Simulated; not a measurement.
# As_F in LiF (Fm-3m), charge +1

Wanted: the geometry of As_F at charge +1 in LiF (Fm-3m), and the states that it brings. We take a cell of 54 host atoms with 1 F taken out and 1 As put in.

Method: plane-wave PAW DFT, PBEsol; relaxation and single points of a defect supercell at fixed charge in a uniform background.

**1. The structure**

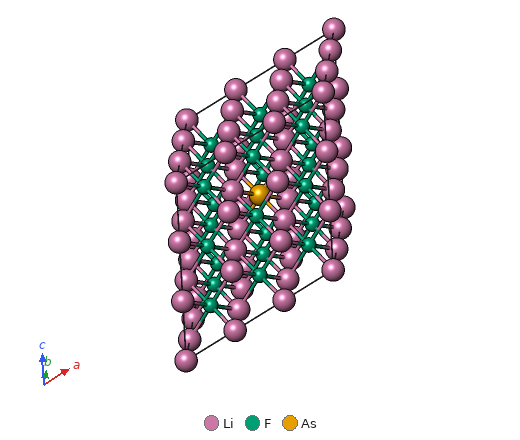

Start, viewed slightly off an axis; lithium pink, fluorine teal, arsenic orange. Bonds to atoms that aren't drawn are left out. Some periodic images of atoms are drawn too.

The cell holds 54 atoms: 27 Li, 26 F and 1 As. Cell: a = 8.499 Å, b = 8.499 Å, c = 8.499 Å, α = 60.0°, β = 60.0°, γ = 60.0°. It derives from LiF (space group Fm-3m). Nearest the centre at fractional (0.500, 0.500, 0.500): As28 at 0.00 Å, Li29 at 2.00 Å, Li35 at 2.00 Å, Li51 at 2.00 Å, Li47 at 2.00 Å, Li45 at 2.00 Å, Li33 at 2.00 Å, F12 at 2.83 Å. The cell carries charge +1.

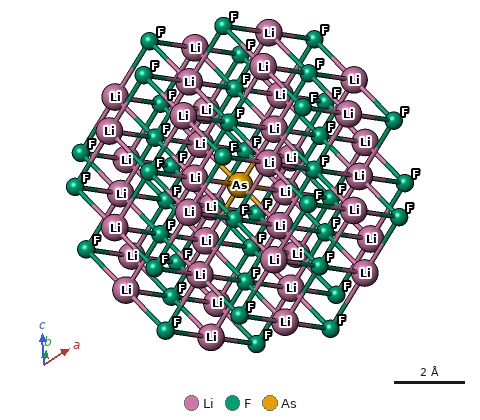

The atoms within 5 Å of the centre.

As a file:

```xyz
54
Lattice="0.0000 6.0099 6.0099 6.0099 0.0000 6.0099 6.0099 6.0099 0.0000" Properties=species:S:1:pos:R:3 pbc="T T T"
Li    0.0000    0.0000    0.0000
F     2.0033    2.0033    2.0033
Li    2.0033    2.0033    0.0000
F     4.0066    4.0066    2.0033
Li    4.0066    4.0066    0.0000
F     6.0099    6.0099    2.0033
Li    2.0033    0.0000    2.0033
F     4.0066    2.0033    4.0066
Li    4.0066    2.0033    2.0033
F     6.0099    4.0066    4.0066
Li    6.0099    4.0066    2.0033
F     8.0132    6.0099    4.0066
Li    4.0066    0.0000    4.0066
F     6.0099    2.0033    6.0099
Li    6.0099    2.0033    4.0066
F     8.0132    4.0066    6.0099
Li    8.0132    4.0066    4.0066
F    10.0165    6.0099    6.0099
Li    0.0000    2.0033    2.0033
F     2.0033    4.0066    4.0066
Li    2.0033    4.0066    2.0033
F     4.0066    6.0099    4.0066
Li    4.0066    6.0099    2.0033
F     6.0099    8.0132    4.0066
Li    2.0033    2.0033    4.0066
F     4.0066    4.0066    6.0099
Li    4.0066    4.0066    4.0066
As    6.0099    6.0099    6.0099
Li    6.0099    6.0099    4.0066
F     8.0132    8.0132    6.0099
Li    4.0066    2.0033    6.0099
F     6.0099    4.0066    8.0132
Li    6.0099    4.0066    6.0099
F     8.0132    6.0099    8.0132
Li    8.0132    6.0099    6.0099
F    10.0165    8.0132    8.0132
Li    0.0000    4.0066    4.0066
F     2.0033    6.0099    6.0099
Li    2.0033    6.0099    4.0066
F     4.0066    8.0132    6.0099
Li    4.0066    8.0132    4.0066
F     6.0099   10.0165    6.0099
Li    2.0033    4.0066    6.0099
F     4.0066    6.0099    8.0132
Li    4.0066    6.0099    6.0099
F     6.0099    8.0132    8.0132
Li    6.0099    8.0132    6.0099
F     8.0132   10.0165    8.0132
Li    4.0066    4.0066    8.0132
F     6.0099    6.0099   10.0165
Li    6.0099    6.0099    8.0132
F     8.0132    8.0132   10.0165
Li    8.0132    8.0132    8.0132
F    10.0165   10.0165   10.0165
```

Screening for the image-charge correction: ε∞ = 2.09, ε0 = 9.46, from a response run on this crystal (DFPT, PBEsol) at that run's own cell.

The cell's shortest repeat is 8.5 Å.

The run is spin-polarised, with the moment locked to 3 μB.

**2. Relaxing the atoms, PBEsol**

Each atom starts 0.05 Å or so off its site in a random direction: a symmetric start keeps its symmetry, and would miss off-centre moves and Jahn–Teller distortions. Forces are taken at one point at (¼, ¼, ¼). The cell holds 1 electron fewer than the neutral one, with a uniform background that keeps it neutral on the whole. The moment is locked at 3 μB to get this spin state; other moments, where tried, are runs of their own.

qp1_M3.relax/input.yaml reads:

```yaml
crystal:
  lattice:
    - [0.0, 2.00329385, 2.00329385]
    - [2.00329385, 0.0, 2.00329385]
    - [2.00329385, 2.00329385, 0.0]
  atoms:
    - { symbol: Li, position: [0.0, 0.0, 0.0] }
    - { symbol: F, position: [0.5, 0.5, 0.5] }
  supercell: [3, 3, 3]
  defects: [{ substitution: { at: 27, symbol: As } }]
total_charge: 1
basis:
  ecutwfc: 420
  xc_grid: 2
hamiltonian:
  xc: pbesol
  pseudopotentials: { kind: paw, paw: { folder: soft_1 }, xc_functional: pbe }
kpoints:
  mp_grid: { grid: [1, 1, 1], shift: [0.25, 0.25, 0.25] }
magnetization:
  spin_polarized: true
  initial_magnetization: 3
  spin_locking: { lock_magnetization: hard }
scf:
  occupations: { method: fixed }
  max_iter: 60
output:
  forces: true
  charged_corrections: { epsilon: 2.09, static_epsilon: 9.46 }
relax:
  f_tol: 0.02
  max_steps: 80
  random_displacement: { amplitude: 0.05, seed: 4800 }
checkpoint:
  write: "../qp1_M3.relax.run"
  compress: false
  write_wavefunctions: true
  write_every: 100000
```

The run is started by

```
> dft run input.yaml --threads 4 --pin off --max-ram 7536MiB --backend cpu --events-out ev --progress --plain --runs-dir out
```

Numbers of over 12 decimals in the logs are rounded to 6 here.

What it wrote:

```text
[... repeated set-up lines and file paths are left out, and long positions are rounded to six places ...]
Engine: dft, aarch64-unknown-linux-gnu
Pseudopotentials: kind: paw
Pseudopotential: Li, paw, valence charge 3, recommended cutoff 420 eV (normal), soft_1/Li.paw
Pseudopotential: F, paw, valence charge 7, recommended cutoff 420 eV (normal), soft_1/F.paw
Pseudopotential: As, paw, valence charge 15, recommended cutoff 420 eV (normal), soft_1/As.paw
Functional definition: PBEsol
  exchange = pbesol_x
  correlation = pbesol_c
Crystal: 54 atoms, lattice volume = 434.138 Å³
Basis set: ecut = 420 eV, 8441 PW (Γ), exchange–correlation on 120×120×120 points (8 copies of the dense FFT grid, shifted against one another)
Bands: 194, of which v1, the nominal top of the filled ones, is band 139 counted from 1 (138 counted from 0)
Symmetry: 1 space group operations
k-points: 1
Non-local potential: Li, projectors of the file, l = 0: 3, l = 1: 2, l = 2: 1
Non-local potential: F, projectors of the file, l = 0: 2, l = 1: 2, l = 2: 1
Non-local potential: As, projectors of the file, l = 0: 2, l = 1: 2, l = 2: 3, l = 3: 1
PAW form: soft (Blöchl's): semilocal exchange-correlation on the pseudo side does not see the compensation charge
PAW frozen core: F, regenerated for the run's functional, and the local potential with it (the file was generated under x = pbe(κ = 0.804, μ = 0.219515), c = pbe(β = 0.066725))
PAW frozen core: As, regenerated for the run's functional, and the local potential with it (the file was generated under x = pbe(κ = 0.804, μ = 0.219515), c = pbe(β = 0.066725))
PAW one-centre angular grid: Li, 110 points (default); XC on 64 Gauss nodes
PAW one-centre angular grid: F, 110 points (default); XC on 64 Gauss nodes
PAW one-centre angular grid: As, 590 points (default); XC on 64 Gauss nodes
Initial density: superposition of atomic densities (chi_scale 0.1, normalization cell, long waves kept (reshape's long-wave potential 0.94 eV rms))
Starting moments: Σ|m| = 3 μB on 54 of 54 sites
Initial wavefunctions: pseudopotential atomic-orbital guess
Functional: x = pbesol(κ = 0.804, μ = 0.123457), c = pbesol(β = 0.046)
SCF iter   1: F=—  HF=-31202.544550 eV  |F-HF|=—  |Δ(HF+E_count)|=         —  Δρ=6.61e-2 (↑4.44e-2 ↓6.61e-2)  dr2=1.08e2  dr2_m=1.34e0  M=3.000 μB ∫|m|=3.058 μB  β_m=0.30  ethr=3.10e-3  ⟨swp⟩=5.0  Hψ=1332  notcnv=0  defer=102
preconditioner: auto → Resta (q_TF=auto, 2.531 Å⁻¹)  ε∞=3.0  [insulator: Δε(μ)=0.093 eV  Ē_g=18.476 eV  n_scr=112 (ndim 8)  ℏωp=26.0 eV  f_vac=0.000  ε∞_Penn≈3.0]
spin=Collinear: Resta preconditioning applied to the charge; magnetization (m = ρ↑ − ρ↓) channel mixes plain (no charge-response kernel on spin).
SCF iter   2: F=—  HF=-31183.147763 eV  |F-HF|=—  |Δ(HF+E_count)|=    1.94e1  Δρ=4.01e-2 (↑2.81e-2 ↓4.01e-2)  dr2=2.19e1  dr2_m=9.02e-1  M=3.000 μB ∫|m|=3.130 μB  β_m=0.37  ethr=3.10e-3  ⟨swp⟩=3.5  Hψ=687  notcnv=0  defer=104
SCF iter   3: F=—  HF=-31181.253187 eV  |F-HF|=—  |Δ(HF+E_count)|=    1.89e0  Δρ=2.21e-2 (↑1.86e-2 ↓2.21e-2)  dr2=2.84e0  dr2_m=4.70e-1  M=3.000 μB ∫|m|=3.176 μB  β_m=0.41  ethr=3.10e-3  ⟨swp⟩=2.5  Hψ=581  notcnv=0  defer=106
SCF iter   4: F=—  HF=-31181.612834 eV  |F-HF|=—  |Δ(HF+E_count)|=   3.60e-1  Δρ=1.25e-2 (↑9.83e-3 ↓1.25e-2)  dr2=8.56e-1  dr2_m=1.69e-1  M=3.000 μB ∫|m|=3.153 μB  β_m=0.60  ethr=1.02e-3  ⟨swp⟩=2.0  Hψ=634  notcnv=0  defer=104
SCF iter   5: F=—  HF=-31181.985301 eV  |F-HF|=—  |Δ(HF+E_count)|=   3.72e-1  Δρ=2.75e-3 (↑1.61e-3 ↓2.75e-3)  dr2=5.71e-2  dr2_m=5.80e-3  M=3.000 μB ∫|m|=3.113 μB  β_m=0.66  ethr=3.09e-4  ⟨swp⟩=3.0  Hψ=522  notcnv=0  defer=107
SCF iter   6: F=—  HF=-31182.005572 eV  |F-HF|=—  |Δ(HF+E_count)|=   2.03e-2  Δρ=7.86e-4 (↑7.86e-4 ↓7.30e-4)  dr2=8.02e-3  dr2_m=1.93e-4  M=3.000 μB ∫|m|=3.095 μB  β_m=0.67  ethr=2.06e-5  ⟨swp⟩=3.0  Hψ=519  notcnv=0  defer=107
SCF iter   7: F=—  HF=-31182.006822 eV  |F-HF|=—  |Δ(HF+E_count)|=   1.25e-3  Δρ=3.44e-4 (↑2.73e-4 ↓3.44e-4)  dr2=1.35e-3  dr2_m=4.46e-5  M=3.000 μB ∫|m|=3.089 μB  β_m=0.69  ethr=2.90e-6  ⟨swp⟩=2.0  Hψ=586  notcnv=0  defer=107
SCF iter   8: F=—  HF=-31182.006981 eV  |F-HF|=—  |Δ(HF+E_count)|=   1.59e-4  Δρ=2.05e-4 (↑7.74e-5 ↓2.05e-4)  dr2=2.29e-4  dr2_m=3.84e-5  M=3.000 μB ∫|m|=3.087 μB  β_m=0.79  ethr=4.86e-7  ⟨swp⟩=2.5  Hψ=545  notcnv=0  defer=107
SCF iter   9: F=—  HF=-31182.006985 eV  |F-HF|=—  |Δ(HF+E_count)|=   3.95e-6  Δρ=1.02e-4 (↑2.40e-5 ↓1.02e-4)  dr2=5.62e-5  dr2_m=1.01e-5  M=3.000 μB ∫|m|=3.087 μB  β_m=0.70  ethr=8.28e-8  ⟨swp⟩=2.0  Hψ=452  notcnv=0  defer=107
SCF iter  10: F=—  HF=-31182.006968 eV  |F-HF|=—  |Δ(HF+E_count)|=   1.69e-5  Δρ=2.37e-5 (↑2.37e-5 ↓2.21e-5)  dr2=6.35e-6  dr2_m=3.28e-7  M=3.000 μB ∫|m|=3.087 μB  β_m=0.65  ethr=3.61e-9  ⟨swp⟩=2.0  Hψ=1048  notcnv=0
SCF iter  11: F=-31182.006967 eV  HF=-31182.006967 eV  |F-HF|=4.55e-7  |Δ(HF+E_count)|=   1.17e-6  Δρ=8.15e-6 (↑7.98e-6 ↓8.15e-6)  dr2=1.15e-6  dr2_m=9.40e-8  M=3.000 μB ∫|m|=3.087 μB  ethr=2.29e-9  ⟨swp⟩=3.0  Hψ=881  notcnv=0
SCF 1 converged in 11 iterations: F = -31182.006967 eV  dr2 = 1.15e-6
  greatest PAW one-centre occupation: 1.000 electrons in one spin orbital (limit 2), on the Li atom at site 28 (counted from 0), in its partial waves of l = 0
relax step   1: F+E_penalty+E_count = -31182.00696652 eV  Δ(F+E_penalty+E_count) = +0.000e0 eV  max|allowed force component| = 5.322e0 eV/Å  Δτ_max = 0.0000 Å  (11 SCF iters, dr2 threshold 1.00e-5 eV, accepted)
[... the SCF cycles and remarks between the steps are left out from here to the last step ...]
relax step   2: F+E_penalty+E_count = -31185.20052358 eV  Δ(F+E_penalty+E_count) = -3.194e0 eV  max|allowed force component| = 2.876e0 eV/Å  Δτ_max = 0.1566 Å  (6 SCF iters, dr2 threshold 1.00e-4 eV, accepted)
relax step   3: F+E_penalty+E_count = -31186.86275508 eV  Δ(F+E_penalty+E_count) = -1.662e0 eV  max|allowed force component| = 6.094e-1 eV/Å  Δτ_max = 0.2000 Å  (6 SCF iters, dr2 threshold 1.00e-4 eV, accepted)
relax step   4: F+E_penalty+E_count = -31186.96822771 eV  Δ(F+E_penalty+E_count) = -1.055e-1 eV  max|allowed force component| = 1.042e-1 eV/Å  Δτ_max = 0.0611 Å  (5 SCF iters, dr2 threshold 2.32e-5 eV, accepted)
relax step   5: F+E_penalty+E_count = -31186.97193527 eV  Δ(F+E_penalty+E_count) = -3.708e-3 eV  max|allowed force component| = 8.524e-3 eV/Å  Δτ_max = 0.0150 Å  (5 SCF iters, dr2 threshold 6.79e-7 eV, accepted)
iter 1 solved again at ethr=1.83e-10 eV; its pass at ethr=3.10e-3 eV (dr2=5.08e-7 eV) is discarded
SCF iter   1: F=—  HF=-31186.971935 eV  |F-HF|=—  |Δ(HF+E_count)|=         —  Δρ=6.39e-6 (↑5.84e-6 ↓6.39e-6)  dr2=5.10e-7  dr2_m=3.30e-9  M=3.000 μB ∫|m|=3.074 μB  β_m=0.30  ethr=1.83e-10  ⟨swp⟩=1.0  Hψ=910  notcnv=0  defer=99
SCF iter   2: F=—  HF=-31186.971935 eV  |F-HF|=—  |Δ(HF+E_count)|=   5.16e-8  Δρ=4.25e-6 (↑3.95e-6 ↓4.25e-6)  dr2=2.64e-7  dr2_m=1.59e-9  M=3.000 μB ∫|m|=3.074 μB  β_m=0.60  ethr=1.83e-10  ⟨swp⟩=1.0  Hψ=289  notcnv=0  defer=99
SCF iter   3: F=-31186.971935 eV  HF=-31186.971935 eV  |F-HF|=2.80e-10  |Δ(HF+E_count)|=   1.14e-7  Δρ=1.41e-6 (↑1.35e-6 ↓1.41e-6)  dr2=3.65e-8  dr2_m=1.37e-10  M=3.000 μB ∫|m|=3.074 μB  ethr=3.61e-11  ⟨swp⟩=2.0  Hψ=1044  notcnv=0
SCF 6 converged in 3 iterations: F = -31186.971935 eV  dr2 = 3.65e-8
relax step   6: F+E_penalty+E_count = -31186.97193541 eV  Δ(F+E_penalty+E_count) = -1.317e-7 eV  max|allowed force component| = 8.558e-3 eV/Å  Δτ_max = 0.0000 Å  (3 SCF iters, accepted)
NSCF: frozen V_eff on 1 k-points
the band table was solved once a step of the walk had ended and its energy, with any forces and stress, was formed, with the checks that follow a solve (1853 applications of the Hamiltonian). They found nothing against the state; [...]
SCF converged after 3 iterations
Magnetization: 3.0000 μB (140.0000 up, 137.0000 down)
Absolute magnetization: 3.0606 μB (∫|ρ↑−ρ↓|, with the PAW one-centre terms)
Spin contamination: 0.0019 ħ² per cell (⟨S²⟩ above its minimum at these occupations)
Per-site moments (μB) at R_I (Å): [(4.522822639325718e-5, 0.795757), (-0.00020108, 0.823589), (0.000114977, 0.817477), [... 51 left out ...]
Free energy (F): -31186.971935 eV
Harris-Foulkes:  -31186.971935 eV  (|F-HF|=2.80e-10)
Internal energy: -31186.971935 eV  (E = F + TS)
E sigma→0 (E₀):  -31186.971935 eV
Fermi energy:    4.410398 (↑ 4.410398, ↓ 1.427000) eV
--- Per-component energies (eV) ---
  E_band       = -3283.876878
  E_kinetic    = 5725.594996
  E_local      = -18661.995294  (includes V_loc(G=0)·N_el)
  E_nonlocal   = 1361.009020
  E_hartree    = 6853.854947
  E_xc         = -2307.572175
  E_vxc        = -2964.480816  (∫ρ·V_xc dr)
  E_paw        = -7736.206947  (= ΣΔE_a)
  E_vpaw       = -2451.735364  (= ΣTr[D̂ρ^β])
  E_aug_tail   = 0.025932  (compensation charges beyond the density's cutoff)
  E_ewald      = -16423.752354
  E_core_change = 2.069939  (= ΣΔE_core)
  E_smearing   = -0.000000  (= −TS)
  E_closure    = -0.000000  (closes the sum)
  E_deformation_potential = 16.325937  (in the stress; not in F)
  Σ components = -31186.971935   (vs F -31186.971935, Δ=0.00e0)
--- Forces (eV/Å), atoms counted from 1 ---
  atom   1  Li     0.00014914     0.00033750    -0.00032717
  atom   2  F      0.00005047     0.00098459    -0.00043174
  [... 7 atoms left out ...]
  atom  10  F      0.00113217     0.00226547     0.00171766
  [... 13 atoms left out ...]
  atom  24  F     -0.00003661     0.00039483     0.00069839
  [... 3 atoms left out ...]
  atom  28  As    -0.00000790     0.00067247     0.00120209
  atom  29  Li     0.00397577    -0.00094412    -0.00635515
  [... 2 atoms left out ...]
  atom  32  F     -0.00020803     0.00006814     0.00023213
  atom  33  Li     0.00283263    -0.00485203    -0.00070689
  [... 1 atom left out ...]
  atom  35  Li     0.00470591    -0.00147502    -0.00559950
  [... 9 atoms left out ...]
  atom  45  Li    -0.00587226     0.00136750     0.00464170
  [... 1 atom left out ...]
  atom  47  Li    -0.00316532     0.00466111     0.00144216
  [... 3 atoms left out ...]
  atom  51  Li    -0.00468536     0.00208941     0.00495218
  [... 3 atoms left out ...]
  max |Σ_I F_I| component: 3.80e-5 eV/Å
--- Charged-cell corrections in eV (Makov–Payne, q = +1.000 e, ε = 9.460) ---
  F (periodic)     = -31186.971935  (uncorrected; the corrections below are reported, never added to it)
  E_corr1          = +0.290309  (monopole, q²α_M/2εL)
  F Makov-Payne    = -31186.681626  (F + E_corr1; no measured alignment; for a localised charge, not one spread in a band: unchecked)
  no potential alignment in this run, which stands beside a crystal: run the host's input off dft write-host-input, and read the two finished runs by dft place-levels (neither reads a slab, a wire or a sheet, whose cell leaves a vacuum)
--- Band table (eV) ---
  k-point 0 ↑: bands = ["-38.8804", "-38.8738", "-38.8725", "-38.8722", [... 186 left out ...] "18.8719", "18.9556", "19.0328", "19.0344"]
  k-point 0 ↓: bands = ["-38.8529", "-38.8464", "-38.8451", "-38.8448", [... 186 left out ...] "18.8905", "19.0728", "19.0934", "19.0950"]
--- Relaxed structure (6 steps of the walk, 6 accepted, 0 SCFs on fresh bases) ---
  F+E_penalty+E_count = -31186.97193541 eV   max|allowed force component| = 8.558e-3 eV/Å
  atoms:
    - { symbol: Li, position: [6.821325923189741e-5, -0.000226, -0.000484] }
    - { symbol: F, position: [0.166290, 0.165927, 0.165651] }
    [... 7 atoms left out ...]
    - { symbol: F, position: [0.164023, 0.499690, 0.499422] }
    [... 13 atoms left out ...]
    - { symbol: F, position: [0.500050, 0.163491, 0.835848] }
    [... 3 atoms left out ...]
    - { symbol: As, position: [0.500038, 0.499751, 0.499547] }
    - { symbol: Li, position: [0.305332, 0.304885, 0.693868] }
    [... 2 atoms left out ...]
    - { symbol: F, position: [0.500063, 0.836071, 0.163258] }
    - { symbol: Li, position: [0.305387, 0.693968, 0.304582] }
    [... 1 atom left out ...]
    - { symbol: Li, position: [0.306000, 0.694832, 0.694090] }
    [... 9 atoms left out ...]
    - { symbol: Li, position: [0.694340, 0.304803, 0.304886] }
    [... 1 atom left out ...]
    - { symbol: Li, position: [0.694725, 0.305671, 0.694512] }
    [... 3 atoms left out ...]
    - { symbol: Li, position: [0.694738, 0.694698, 0.305329] }
    [... 3 atoms left out ...]
```

Elapsed: 35 s, on 4 threads of Arm Neoverse V2, shared host; peak memory 1.3 GiB; 2.2 min of CPU time.

Relaxation path:

```csv
step,energy less that of the first step (eV),largest force component (eV/Å)
1,0.0000,5.3224
2,-3.1936,2.8759
3,-4.8558,0.6094
4,-4.9613,0.1042
5,-4.9650,0.0085
6,-4.9650,0.0086
```

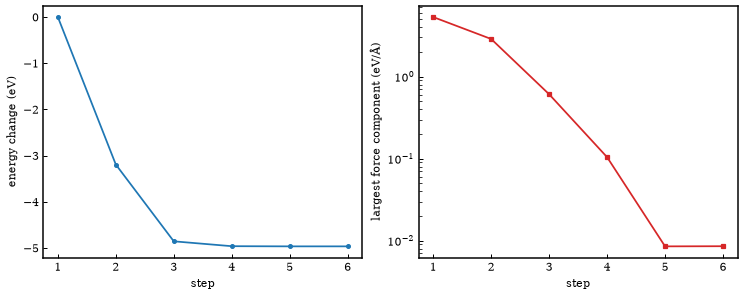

Energy and largest force along the relaxation.

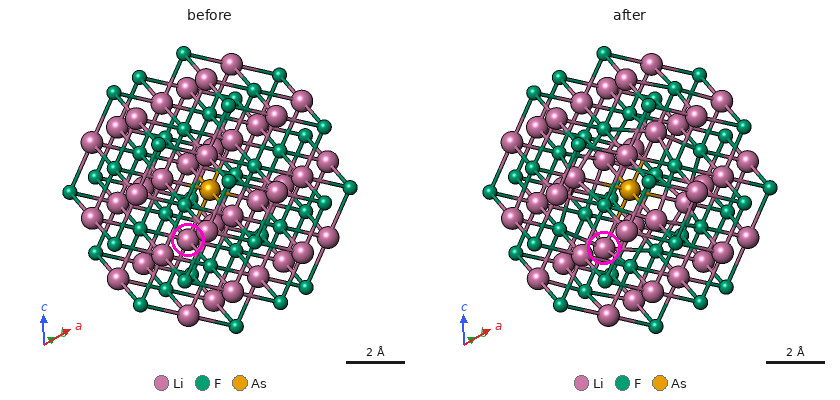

Before and after: the atoms that start within 5 Å of the centre. Li33, which moves most, is ringed if it is among them.

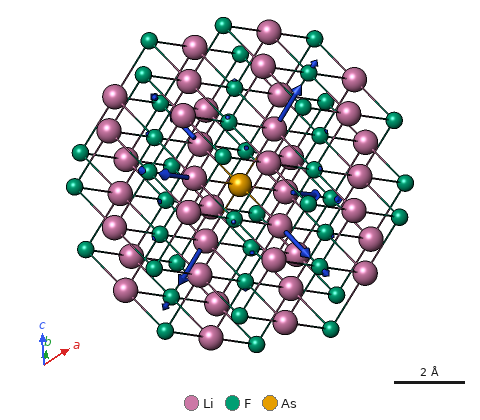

Displacements in the relaxation from the typed sites near the centre, exaggerated, the mean shift taken out; the longest in the cell stands for 0.34 Å.

The atoms that moved most (Å, from the sites as typed, ahead of the random displacement, the mean shift of all atoms taken out):

```csv
atom,dx,dy,dz,length
Li33,-0.005,-0.338,-0.003,0.339
Li29,-0.003,-0.003,-0.338,0.339
Li45,-0.338,-0.002,-0.004,0.338
Li47,0.005,0.338,0.003,0.338
Li35,0.338,0.003,0.006,0.338
Li51,0.004,0.003,0.338,0.338
F6,0.000,0.000,-0.074,0.074
F38,-0.074,0.000,0.000,0.074
```

The largest force component ends at 0.0086 eV/Å, within the tolerance of 0.02 eV/Å. The energy fell by 4.96 eV, counted from the randomly displaced start.

Neighbours of As28 at the end:

```csv
atom,distance (Å)
Li29,2.341
Li45,2.342
Li33,2.342
Li35,2.342
Li51,2.342
Li47,2.342
F22,2.856
F26,2.856
F10,2.857
F30,2.857
F34,2.857
F46,2.858
F24,2.858
F32,2.858
F40,2.859
F12,2.859
```

[end of part 1 of 2]

[Logs are printed without paths, hosts, clocks, repeated set-up lines and the standing remarks that a program may print on its own settings, such as how far it seeks lower states.]

[Hosts, paths, dates, database ids (printed as entryN), source tags and the programs' standing remarks are cut or masked in the printed files.]

[A defect's name tells the site on which it was built; relaxed atoms can leave that site.]

[For some hosts the program warned that the k-mesh of the response run may be too coarse for force constants and the static dielectric constant; such warnings are not shown here.]
